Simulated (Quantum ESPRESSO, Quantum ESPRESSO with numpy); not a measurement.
# MoSe2: pressure against V/V0, fitted and tested on a withheld row

The database entry behind the starting cell has ideal inner coordinates that were not refined, so it need not match the best structure at ambient conditions.

System: MoSe2, 2 Mo and 4 Se in the cell, space group P6_3/mmc. Cell as run: a = 3.267, b = 3.267, c = 13.106 Å, angles 90.0, 90.0, 120.0°, 6 atoms. From the study “MoSe2: band edges against volume”.

Method: DFT PBEsol, scalar-relativistic, plane waves, GBRV ultrasoft pseudopotentials (Quantum ESPRESSO 7.5). Settings shared by all rows: cutoff 40 Ry, 9×9×2 k-mesh. A parabola through the 5 volumes nearest rest with the conduction minimum at Γ–K gives dE_g/dlnV = 4.40 eV at V/V0 = 1, and the pressures give a bulk modulus of 25 GPa there, so the gap moves by -173 meV/GPa. Semilocal functionals usually give gaps that are too small, and light masses that are too light along with them. Spin–orbit coupling is left out, which can shift and split bands of the heavier elements. If the crystal is layered, the relaxed spacing and all that follows from it lack the dispersion forces that bind the layers.

Computed values, one withheld:

```
V/V0  pressure (GPa)
0.88            8.00
0.91            4.91
0.94            2.61
0.96            1.46
0.98            0.60
   1            0.00
1.02           -0.40
1.04               ?
1.06           -0.70
```

Q: What pressure should the row at V/V0 = 1.04 hold? Fit a suitable law to the other rows.

**Law.** The bulk modulus is B = −dP/d ln V, and it changes with volume, so the pressure is fitted as a parabola in u = ln(V/0.98). In symbols, P = c0 + c1 u + c2 u², with pressure in GPa.

**Fit.** Least squares on 8 rows gives c0 = 0.59109, c1 = -37.8953 and c2 = 283.127.

```
V/V0          u  computed     fit  computed − fit
0.88   -0.10763      8.00   7.950           0.050
0.91  -0.074108      4.91   4.954          -0.044
0.94  -0.041673      2.61   2.662          -0.052
0.96  -0.020619      1.46   1.493          -0.033
0.98          0      0.60   0.591           0.009
   1   0.020203      0.00  -0.059           0.059
1.02   0.040005     -0.40  -0.472           0.072
1.06   0.078472     -0.70  -0.639          -0.061
```

At V = 0.98, where u = 0, the slope gives B = −dP/d ln V = 37.9 GPa. The fit crosses zero pressure at u = 0.018, V = 0.9978.

**Prediction.** At V/V0 = 1.04, u = 0.059423, so the law predicts -0.661 GPa. The computed value is -0.62 GPa, 0.041 above the prediction. The row lies between fitted rows, so this is an interpolation. The miss is about equal to the rms residual of the fit, 0.051.

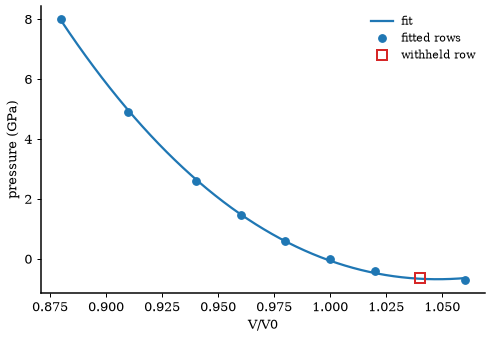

The rows, the fitted law and the withheld row.

Wall times in the study that this comes from, which may hold more runs than are used here (Quantum ESPRESSO's pw.x, PBEsol, MoSe2, 6 atoms, cutoff 40 Ry), all on 4 MPI ranks of Arm Neoverse V1, shared host:

| run | k-mesh | dense mesh | runs | wall time |
| --- | --- | --- | --- | --- |
| SCF | 6×6×2 | – | 1 | 12 s |
| cell relaxation | 9×9×2 | – | 10 | 47 s to 4.1 min each |
| SCF | 9×9×2 | – | 1 | 29 s |
| states at fixed density | 12×12×4 | 12×12×4 | 8 | 45 to 54 s each |
| bands at fixed density | – | – | 32 | 15 s to 3 min each |
| states at fixed density | 18×18×4 | 18×18×4 | 1 | 82 s |

Each time is that of one step. Some steps read the files of earlier runs, which need not all be listed here.

[Launcher and loader lines and one remark on files are left out of these logs.]

[Logs are printed without paths, hosts, clocks, repeated set-up lines and the standing remarks that a program may print on its own settings, such as how far it seeks lower states.]

[Hosts, paths, dates, database ids (printed as entryN), source tags and the programs' standing remarks are cut or masked in the printed files.]
